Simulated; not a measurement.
Consider ZnH2O2 (model structure).

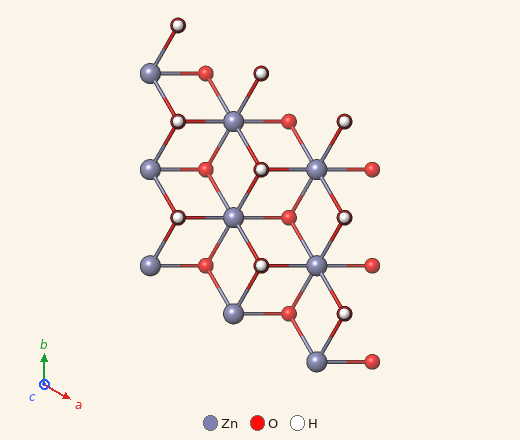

The structure (zinc blue, oxygen red, hydrogen white). 3×3×1 cells are drawn.

The cell holds 5 atoms: 1 Zn, 2 O and 2 H. Cell: a = 3.236 Å, b = 3.236 Å, c = 31.510 Å, α = 90.0°, β = 90.0°, γ = 120.0°. All Mn replaced by Zn in a single layer of MnH2O2. Vacuum lies along c.

```xyz
5
Lattice="3.2357 0.0037 0.0000 -1.6214 2.8007 0.0000 0.0000 0.0000 31.5104" Properties=species:S:1:pos:R:3
Zn    0.0375    0.1013   10.0271
O     1.6543    1.0372    8.9986
O     0.0350    1.9696   11.0555
H     1.6545    1.0366    8.0315
H     0.0347    1.9699   12.0227
```

Method: DFT, PBE, plane-wave PAW, default files, scalar-relativistic, independent-particle optical response without local fields. Run with response mesh 14×14×1, line width 0.03 eV, cutoff 420 eV, fixed occupations, geometry relaxed. Values taken over the cell's volume include its vacuum. Excitons and phonon-assisted transitions are missing, and so are local fields; PBE gaps are as a rule too small, which pulls the onset down and the polarisability up.

Q: Give the Im polarisability per area against photon energy at this level of theory.

Light drives vertical transitions, so the absorption sets in only above the least direct gap, 2.36 eV, apart from the broadening. Distinct peaks of the Im polarisability per area, E ∥ x or y stand at 3.40, 9.25, 13.70, 14.25 and 14.85 eV; the one at 14.2 eV is strongest. It passes 3 % of its top at 2.5 eV.

The Im polarisability per area, E ∥ x or y has structure finer than the step of the table below, so its rows give means over 0.5 eV, whole bins alone (the curve runs from 0 to 15 eV). Peaks (eV: height): 3.40: 1.10, 9.25: 1.18, 11.10: 1.08, 12.50: 0.893, 13.70: 1.31, 14.25: 1.56, 14.85: 1.21.

Im polarisability per area, E ∥ x or y against photon energy; means over each step:

```csv
photon energy (eV),"Im polarisability per area, E ∥ x or y (Å)"
2.0,0
2.5,0.0490
3.0,0.209
3.5,0.866
4.0,0.625
4.5,0.441
5.0,0.383
5.5,0.412
6.0,0.498
6.5,0.654
7.0,0.567
7.5,0.707
8.0,0.791
8.5,0.941
9.0,1.08
9.5,1.07
10.0,0.913
10.5,0.845
11.0,0.872
11.5,0.800
12.0,0.674
12.5,0.794
13.0,0.765
13.5,0.944
14.0,1.09
14.5,1.08
```

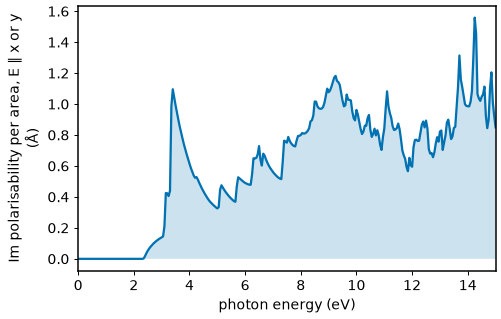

Im polarisability per area, E ∥ x or y against photon energy.

Cost of the run (SCF and optical response, PBE, ZnH2O2, 5 atoms, k-mesh 9×9×1, cutoff 420 eV, dense mesh 14×14×1): 62 s of wall time on 4 threads of Intel Xeon Platinum 8488C (Sapphire Rapids), shared host.

[Logs are printed without paths, hosts, clocks, repeated set-up lines and the standing remarks that a program may print on its own settings, such as how far it seeks lower states.]

[Hosts, paths, dates, database ids (printed as entryN), source tags and the programs' standing remarks are cut or masked in the printed files.]
